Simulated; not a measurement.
# Heat capacity of GaN from its phonons

GaN, cubic, space group F4̄3m (No. 216), with a = 4.457 Å. The phonons behind the curve were computed with LDA from force constants that density-functional perturbation theory gave on 4 × 4 × 4 wavevectors (a plane-wave cutoff of 420 eV and 12 × 12 × 12 k-points).

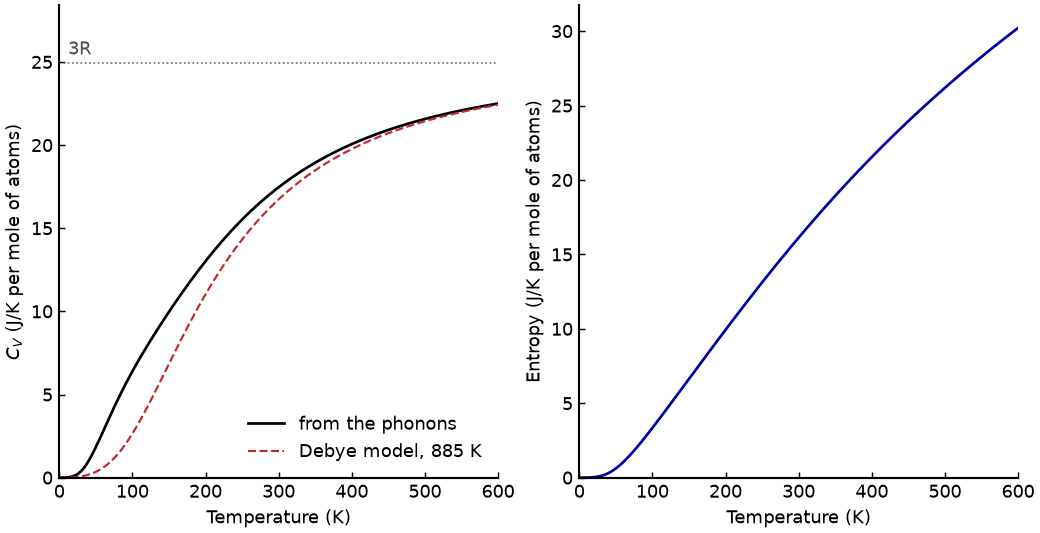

At 300 K the heat capacity is 17.5 J/K per mole of atoms, 70 % of the classical 3R = 24.9. Half of 3R is reached at 190 K and 90 % at 593 K. The highest phonon frequency is 731 cm⁻¹, which corresponds to 1051 K: far below that temperature the stiffest modes are hardly excited. The dashed line is a Debye model with 885 K, taken from the second moment of the spectrum. It departs most near 109 K, where it is 3.8 J/K lower than the sum over the computed modes. The vibrational entropy at 300 K is 16.1 J/K per mole of atoms. All of this is harmonic, at constant volume.

Cost of the run (DFPT phonons, LDA, GaN, 2 atoms, k-mesh 12×12×12, cutoff 420 eV, q-mesh 4×4×4): 3.5 min of wall time on 4 threads of Arm Neoverse N1, shared host.
